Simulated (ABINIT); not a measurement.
# Beyond one shot: CsBr (Pm-3m), part 2 of 2

Wanted: G0W0 and self-consistent gaps of CsBr (Pm-3m), with the cost of the cycles.

ABINIT 10.8.3; PBE and many-body steps on it, plane waves. Known limits of the many-body steps: not at the basis limit; no spin-orbit coupling; coarse k mesh.

So far. Step 4 (G0W0): The gap on the mesh goes from 4.53 eV to 6.21 eV, a correction of +1.69 eV. Step 5 (QSGW, cycle 1): Against G0W0 in ABINIT (2×2×2 mesh, 40 bands, screening to 87.1 eV, Godby-Needs plasmon pole), the gap moves by +0.326 eV.

The database entry behind the starting cell differs from later determinations by our own check (0.1 to 0.3 % short, probably kX units), so it need not match the best structure at ambient conditions.

### 6. Screening, 2×2×2 mesh, 40 bands, screening to 87.1 eV

This step: RPA screening on PBE, plane waves, norm-conserving pseudopotentials.

Contents of run.abi:

```
acell 3*1.0 Angstrom
rprim 
  4.286000000000 0.000000000000 0.000000000000
  0.000000000000 4.286000000000 0.000000000000
  0.000000000000 0.000000000000 4.286000000000
ntypat 2
znucl 55 35
natom 2
typat 1 2
xred 
  0.000000000000 0.000000000000 0.000000000000
  0.500000000000 0.500000000000 0.500000000000
pp_dirpath "pseudos"
pseudos "Cs.upf, Br.upf"
ecut 19
ngkpt 2 2 2
nshiftk 1
shiftk 0 0 0
kptopt 1
chksymbreak 0
istwfk *1
occopt 1
irdwfk 1
optdriver 3
nband 40
ecuteps 3.2
inclvkb 2
awtr 1
symchi 1
gwcalctyp 28
mbpt_sciss 2.405 eV
nqptdm 1
qptdm 
  0 0 0
indata_prefix "in"
outdata_prefix "out"
tmpdata_prefix "tmp"
```

Launch:

```
OMP_NUM_THREADS=1 mpirun -n 4 abinit run.abi > log
```

Numbers of over 12 decimals in the logs are rounded to 6 here.

Log:

```text
.Version 10.8.3 of ABINIT. v10.8.2 released Aug 2026.

 Symmetries : space group Pm -3 m (#221); Bravais cP (primitive cubic)
[... echo of the input left out ...]
== DATASET  1 ==================================================================
-   mpi_nproc: 4, omp_nthreads: 1 (-1 if OMP is not activated)

--- !DatasetInfo
iteration_state: {dtset: 1, }
dimensions: {natom: 2, nkpt: 4, mband: 40, nsppol: 1, nspinor: 1, nspden: 1, mpw: 2176, }
cutoff_energies: {ecut:  19.0, pawecutdg:  -1.0, }
electrons: {nelect:   1.60000000E+01, charge:   0.00000000E+00, occopt:   1.00000000E+00, tsmear:   1.00000000E-02, }

 SCREENING: Calculation of the susceptibility and dielectric matrices

 Based on a program developped by R.W. Godby, V. Olevano, G. Onida, and L. Reining.
 Incorporated in ABINIT by V. Olevano, G.-M. Rignanese, and M. Torrent.
.Using double precision arithmetic ; gwpc =  8

[... cell and pseudopotentials left out ...]
--------------------------------------------------------------------------------

 ==== K-mesh for the wavefunctions ====
 Number of points in the irreducible wedge :     4
[... list of points left out ...]
 Together with 48 symmetry operations and time-reversal symmetry
 yields     8 points in the full Brillouin Zone.

 ==== Q-mesh for the screening function ====
 Number of points in the irreducible wedge :     4
[... list of points left out ...]
 Together with 48 symmetry operations and time-reversal symmetry
 yields     8 points in the full Brillouin Zone.

 setmesh: FFT mesh size selected  =    24x   24x   24
          total number of points  =        13824

 vcoul_init : cutoff-mode = AUXILIARY_FUNCTION
 q-points for optical limit:   1
     1)      0.000010    0.000020    0.000030

 Dielectric matrix will be calculated only for some
 selected q points provided by the user through the input variables
 nqptdm and qptdm

- screening: taking advantage of time-reversal symmetry
- Maximum band index for partially occupied states nbvw = 8
- Remaining bands to be divided among processors   nbcw = 32
- Number of bands treated by each node ~8

 rdqps: reading QP wavefunctions of the previous step
        looking for file in_QPS
 file not found, 1st iteration initialized with KS eigenelements

 screening : performing a first self-consistency
 update of the energies in W by a scissor operator
 applying a scissor operator of [eV] :   2.405

 Number of electrons calculated from density =   16.0000; Expected =   16.0000
 average of density, n =  0.030114
 r_s =    1.9940
 omega_plasma =   16.7394 [eV]

 calculating chi0 at frequencies [eV] :
  1    0.000000E+00    0.000000E+00
  2    0.000000E+00    1.673937E+01

--------------------------------------------------------------------------------
  q-point number  1        q = ( 0.000000, 0.000000, 0.000000) [r.l.u.]
--------------------------------------------------------------------------------
[... chi0 elements left out ...]
 For q-point:  0.000010 0.000020 0.000030
  dielectric constant =   2.9047
  dielectric constant without local fields =   3.3211

  Average fulfillment of the sum rule on Im[epsilon] for q-point    1 :     63.18  [%]
[... wings left out ...]
== END DATASET(S) ==============================================================
================================================================================

 -outvars: echo values of variables after computation  --------
           etotal      0.0000000000E+00
            nband          40
             nkpt           4
          spgroup         221
 [... the other variables as echoed above ...]

 Calculation completed.
```

Elapsed: 2.8 s, on 4 MPI ranks of Arm Neoverse V1, shared host; peak memory 0.1 GiB.

This step gave:

```yaml
eps_infinity_with_local_fields_on_this_mesh_along_the_program_s_q_direction: 2.905
the_same_without_local_fields: 3.321
plasma_frequency: 16.74 eV
plane_waves_in_the_screening_matrix: 147
```

This screening uses the functional's bands under a rigid shift, the mean opening of the cycle before.

### 7. Screening, 2×2×2 mesh, 40 bands, screening to 87.1 eV

This step: RPA screening on PBE from quasiparticle energies and orbitals, plane waves, norm-conserving pseudopotentials.

run.abi: that of step 6 with these lines changed.

```diff
@@ -29,7 +29,9 @@
 symchi 1
+irdqps 1
 gwcalctyp 28
-mbpt_sciss 2.405 eV
-nqptdm 1
+nqptdm 3
 qptdm 
-  0 0 0
+  0.5000000000 0.0000000000 0.0000000000
+  0.5000000000 0.5000000000 0.0000000000
+  0.5000000000 0.5000000000 0.5000000000
 indata_prefix "in"
```

Contents of mrgscr.stdin:

```
2
merged
q0_SCR
out_SCR
1
```

Launch:

```
OMP_NUM_THREADS=1 mpirun -n 4 abinit run.abi > log; mrgscr < mrgscr.stdin
```

Log:

```text
.Version 10.8.3 of ABINIT. v10.8.2 released Aug 2026.

 Symmetries : space group Pm -3 m (#221); Bravais cP (primitive cubic)
[... echo of the input left out ...]
== DATASET  1 ==================================================================
-   mpi_nproc: 4, omp_nthreads: 1 (-1 if OMP is not activated)

--- !DatasetInfo
iteration_state: {dtset: 1, }
dimensions: {natom: 2, nkpt: 4, mband: 40, nsppol: 1, nspinor: 1, nspden: 1, mpw: 2176, }
cutoff_energies: {ecut:  19.0, pawecutdg:  -1.0, }
[...]
q-point number  1        q = ( 0.500000, 0.000000, 0.000000) [r.l.u.]
--------------------------------------------------------------------------------
[... chi0 elements left out ...]
  Average fulfillment of the sum rule on Im[epsilon] for q-point    2 :     84.26  [%]

--------------------------------------------------------------------------------
  q-point number  2        q = ( 0.500000, 0.500000, 0.000000) [r.l.u.]
--------------------------------------------------------------------------------
[... chi0 elements left out ...]
  Average fulfillment of the sum rule on Im[epsilon] for q-point    3 :     77.07  [%]

 [... 1 further q-points ...]
```

The job ended after 2.8 s (4 MPI ranks; peak memory 0.08 GiB; 11 s of CPU time).

Numbers from this step:

| Property | Result |
| --- | --- |
| plasma frequency | 16.74 eV |
| plane waves in the screening matrix | 147 |

This screening reads the quasiparticle levels of the cycle before.

### 8. QSGW, cycle 2

The corrected levels of the last cycle go back in.

This step: QSGW on PBE, plane waves, norm-conserving pseudopotentials.

run.abi: that of step 7 with these lines changed.

```diff
@@ -23,12 +23,10 @@
 irdwfk 1
-optdriver 3
+optdriver 4
 nband 40
-ecuteps 3.2
-inclvkb 2
-awtr 1
-symchi 1
-irdqps 1
 gwcalctyp 28
-nqptdm 3
-qptdm 
+ecutsigx 19
+symsigma 0
+nkptgw 4
+kptgw 
+  0.0000000000 0.0000000000 0.0000000000
   0.5000000000 0.0000000000 0.0000000000
@@ -36,2 +34,11 @@
   0.5000000000 0.5000000000 0.5000000000
+bdgw 
+  1 14
+  1 14
+  1 14
+  1 14
+ecuteps 3.2
+irdscr 1
+ppmodel 1
+irdqps 1
 indata_prefix "in"
```

Launch:

```
OMP_NUM_THREADS=1 mpirun -n 4 abinit run.abi > log
```

Log:

```text
.Version 10.8.3 of ABINIT. v10.8.2 released Aug 2026.

 Symmetries : space group Pm -3 m (#221); Bravais cP (primitive cubic)
[... echo of the input left out ...]
== DATASET  1 ==================================================================
-   mpi_nproc: 4, omp_nthreads: 1 (-1 if OMP is not activated)

--- !DatasetInfo
iteration_state: {dtset: 1, }
dimensions: {natom: 2, nkpt: 4, mband: 40, nsppol: 1, nspinor: 1, nspden: 1, mpw: 2176, }
cutoff_energies: {ecut:  19.0, pawecutdg:  -1.0, }
[...]
.  kptgw no:  2; Maximum DeltaE = (  -1.462   0.015) for band index:  2
.  kptgw no:  3; Maximum DeltaE = (  -2.006   0.011) for band index:  1
.  kptgw no:  4; Maximum DeltaE = (  -3.349   0.081) for band index:  1

== END DATASET(S) ==============================================================
================================================================================

 -outvars: echo values of variables after computation  --------
           etotal      0.0000000000E+00
            nband          40
             nkpt           4
          spgroup         221
 [... the other variables as echoed above ...]

 Calculation completed.
```

Run time: 5.4 s. Hardware: 4 MPI ranks; peak memory 0.48 GiB.

Numbers from this step:

```
quasiparticle gap on the mesh                         : 7.025 eV
gap of the density functional on the mesh             : 4.527 eV
k of the valence top                                  : 0, 0, 0
k of the conduction bottom                            : 0, 0, 0
least direct quasiparticle gap on the computed points : 7.025 eV
```

Against the cycle before, the gap moves by +0.485 eV.

### 9. Screening, 2×2×2 mesh, 40 bands, screening to 87.1 eV

This step: RPA screening on PBE, plane waves, norm-conserving pseudopotentials.

run.abi: that of step 8 with these lines changed.

```diff
@@ -23,22 +23,13 @@
 irdwfk 1
-optdriver 4
+optdriver 3
 nband 40
+ecuteps 3.2
+inclvkb 2
+awtr 1
+symchi 1
 gwcalctyp 28
-ecutsigx 19
-symsigma 0
-nkptgw 4
-kptgw 
-  0.0000000000 0.0000000000 0.0000000000
-  0.5000000000 0.0000000000 0.0000000000
-  0.5000000000 0.5000000000 0.0000000000
-  0.5000000000 0.5000000000 0.5000000000
-bdgw 
-  1 14
-  1 14
-  1 14
-  1 14
-ecuteps 3.2
-irdscr 1
-ppmodel 1
-irdqps 1
+mbpt_sciss 2.814 eV
+nqptdm 1
+qptdm 
+  0 0 0
 indata_prefix "in"
```

Log:

```text
.Version 10.8.3 of ABINIT. v10.8.2 released Aug 2026.

 Symmetries : space group Pm -3 m (#221); Bravais cP (primitive cubic)
[... echo of the input left out ...]
== DATASET  1 ==================================================================
-   mpi_nproc: 4, omp_nthreads: 1 (-1 if OMP is not activated)

--- !DatasetInfo
iteration_state: {dtset: 1, }
dimensions: {natom: 2, nkpt: 4, mband: 40, nsppol: 1, nspinor: 1, nspden: 1, mpw: 2176, }
cutoff_energies: {ecut:  19.0, pawecutdg:  -1.0, }
[...]
[... chi0 elements left out ...]
 For q-point:  0.000010 0.000020 0.000030
  dielectric constant =   2.8372
  dielectric constant without local fields =   3.2327

  Average fulfillment of the sum rule on Im[epsilon] for q-point    1 :     64.40  [%]
[... wings left out ...]
== END DATASET(S) ==============================================================
================================================================================

 -outvars: echo values of variables after computation  --------
           etotal      0.0000000000E+00
            nband          40
             nkpt           4
          spgroup         221
 [... the other variables as echoed above ...]

 Calculation completed.
```

Run time: 2.8 s. Hardware: 4 MPI ranks; peak memory 0.1 GiB.

This step gave:

```
ε∞ with local fields, on this mesh, along the program's q direction : 2.837
the same without local fields                                       : 3.233
plasma frequency                                                    : 16.74 eV
plane waves in the screening matrix                                 : 147
```

This screening uses the functional's bands under a rigid shift, the mean opening of the cycle before.

### 10. Screening, 2×2×2 mesh, 40 bands, screening to 87.1 eV

This step: RPA screening on PBE from quasiparticle energies and orbitals, plane waves, norm-conserving pseudopotentials.

run.abi: that of step 9 with these lines changed.

```diff
@@ -29,7 +29,9 @@
 symchi 1
+irdqps 1
 gwcalctyp 28
-mbpt_sciss 2.814 eV
-nqptdm 1
+nqptdm 3
 qptdm 
-  0 0 0
+  0.5000000000 0.0000000000 0.0000000000
+  0.5000000000 0.5000000000 0.0000000000
+  0.5000000000 0.5000000000 0.5000000000
 indata_prefix "in"
```

mrgscr.stdin is that of step 7.

Launch:

```
OMP_NUM_THREADS=1 mpirun -n 4 abinit run.abi > log; mrgscr < mrgscr.stdin
```

Log:

```text
.Version 10.8.3 of ABINIT. v10.8.2 released Aug 2026.

 Symmetries : space group Pm -3 m (#221); Bravais cP (primitive cubic)
[... echo of the input left out ...]
== DATASET  1 ==================================================================
-   mpi_nproc: 4, omp_nthreads: 1 (-1 if OMP is not activated)

--- !DatasetInfo
iteration_state: {dtset: 1, }
dimensions: {natom: 2, nkpt: 4, mband: 40, nsppol: 1, nspinor: 1, nspden: 1, mpw: 2176, }
cutoff_energies: {ecut:  19.0, pawecutdg:  -1.0, }
[...]
q-point number  1        q = ( 0.500000, 0.000000, 0.000000) [r.l.u.]
--------------------------------------------------------------------------------
[... chi0 elements left out ...]
  Average fulfillment of the sum rule on Im[epsilon] for q-point    2 :     85.57  [%]

--------------------------------------------------------------------------------
  q-point number  2        q = ( 0.500000, 0.500000, 0.000000) [r.l.u.]
--------------------------------------------------------------------------------
[... chi0 elements left out ...]
  Average fulfillment of the sum rule on Im[epsilon] for q-point    3 :     78.34  [%]

 [... 1 further q-points ...]
```

Run time: 2.7 s. Hardware: 4 MPI ranks; peak memory 0.08 GiB.

This step gave:

```
plasma frequency                    : 16.74 eV
plane waves in the screening matrix : 147
```

This screening reads the quasiparticle levels of the cycle before.

### 11. QSGW, cycle 3

This step: QSGW on PBE, plane waves, norm-conserving pseudopotentials.

run.abi: that of step 10 with these lines changed.

```diff
@@ -23,12 +23,10 @@
 irdwfk 1
-optdriver 3
+optdriver 4
 nband 40
-ecuteps 3.2
-inclvkb 2
-awtr 1
-symchi 1
-irdqps 1
 gwcalctyp 28
-nqptdm 3
-qptdm 
+ecutsigx 19
+symsigma 0
+nkptgw 4
+kptgw 
+  0.0000000000 0.0000000000 0.0000000000
   0.5000000000 0.0000000000 0.0000000000
@@ -36,2 +34,11 @@
   0.5000000000 0.5000000000 0.5000000000
+bdgw 
+  1 14
+  1 14
+  1 14
+  1 14
+ecuteps 3.2
+irdscr 1
+ppmodel 1
+irdqps 1
 indata_prefix "in"
```

Launch:

```
OMP_NUM_THREADS=1 mpirun -n 4 abinit run.abi > log
```

Log:

```text
.Version 10.8.3 of ABINIT. v10.8.2 released Aug 2026.

 Symmetries : space group Pm -3 m (#221); Bravais cP (primitive cubic)
[... echo of the input left out ...]
== DATASET  1 ==================================================================
-   mpi_nproc: 4, omp_nthreads: 1 (-1 if OMP is not activated)

--- !DatasetInfo
iteration_state: {dtset: 1, }
dimensions: {natom: 2, nkpt: 4, mband: 40, nsppol: 1, nspinor: 1, nspden: 1, mpw: 2176, }
cutoff_energies: {ecut:  19.0, pawecutdg:  -1.0, }
[...]
.  kptgw no:  2; Maximum DeltaE = (   0.452   0.140) for band index:  1
.  kptgw no:  3; Maximum DeltaE = (   0.498   0.065) for band index:  2
.  kptgw no:  4; Maximum DeltaE = (   1.091  -0.013) for band index:  1

== END DATASET(S) ==============================================================
================================================================================

 -outvars: echo values of variables after computation  --------
           etotal      0.0000000000E+00
            nband          40
             nkpt           4
          spgroup         221
 [... the other variables as echoed above ...]

 Calculation completed.
```

Wall time 5.3 s (4 MPI ranks); peak memory 0.41 GiB; 21 s of CPU time.

This step gave:

* quasiparticle gap on the mesh: 7.034 eV
* gap of the density functional on the mesh: 4.527 eV
* k of the valence top: 0, 0, 0
* k of the conduction bottom: 0, 0, 0
* least direct quasiparticle gap on the computed points: 7.034 eV

Against the cycle before, the gap moves by +0.009 eV.

### 12. Side by side

Times are wall times on 4 MPI ranks of Arm Neoverse V1, shared host, good to a factor of about two. A run's time includes the screening step that it read.

```tsv
run	mesh	bands	screening cutoff (eV)	DFT gap (eV)	gap on the mesh (eV)	direct (eV)	ε∞ used	time
G0W0	2×2×2	40	87.1	4.527	6.214	6.214	3.46	5.9 s
QSGW, cycle 1	2×2×2	40	87.1	4.527	6.540	6.540	3.46	8.4 s
QSGW, cycle 2	2×2×2	40	87.1	4.527	7.025	7.025	2.90	11 s
QSGW, cycle 3	2×2×2	40	87.1	4.527	7.034	7.034	2.84	11 s
```

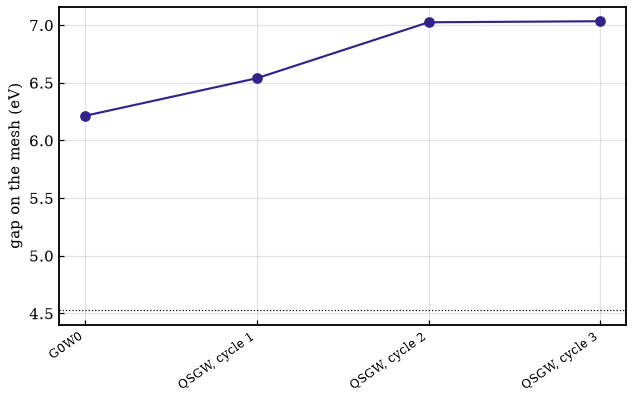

The gap through the cycles; the dotted line is the starting gap.

### 13. What came out

- G0W0: 6.214 eV
- QSGW, cycle 1: 6.540 eV
- QSGW, cycle 2: 7.025 eV
- QSGW, cycle 3: 7.034 eV
- known limits: not at the basis limit; no spin-orbit coupling; coarse k mesh

What this shows: Only the bands that the input lists are updated; the others, empty or deep, keep the functional's energies or take a rigid shift. QSGW ends at 7.03 eV, +0.82 eV from G0W0, after 3 cycles that took 27 s beside the first screening; the last moved the gap by 0.009 eV. Bands and cutoff are finite, so the gap is not at the basis limit. The miss can reach some tenths of an eV and take either sign; the mesh is an error of its own. The 2×2×2 mesh is coarse for this cell, which bears on the long-range parts of exchange and screening. In the updated screening the q = 0 part is built from Kohn-Sham bands under a rigid shift, the other q from the quasiparticle levels. The many-body steps are scalar-relativistic: spin-orbit coupling is not in them.

[Paths, hosts, dates, memory and timing lines, banners, echoed tables and standing remarks are left out of the program output.]

[Logs are printed without paths, hosts, clocks, repeated set-up lines and the standing remarks that a program may print on its own settings, such as how far it seeks lower states.]

[Runs of the session that timed out or met a known fault of the program may be left out.]

[Hosts, paths, dates, database ids (printed as entryN), source tags and the programs' standing remarks are cut or masked in the printed files.]

[G0W0 gaps are taken among the corrected bands and points alone; a level outside them can change the order at an edge.]

[Where the unnamed code stands beside ABINIT at settings called matched, ABINIT's density can come from a denser mesh and the files from another edition; pairs whose starting gaps differed by over 0.03 eV were left out, so agreement reads better than it is.]
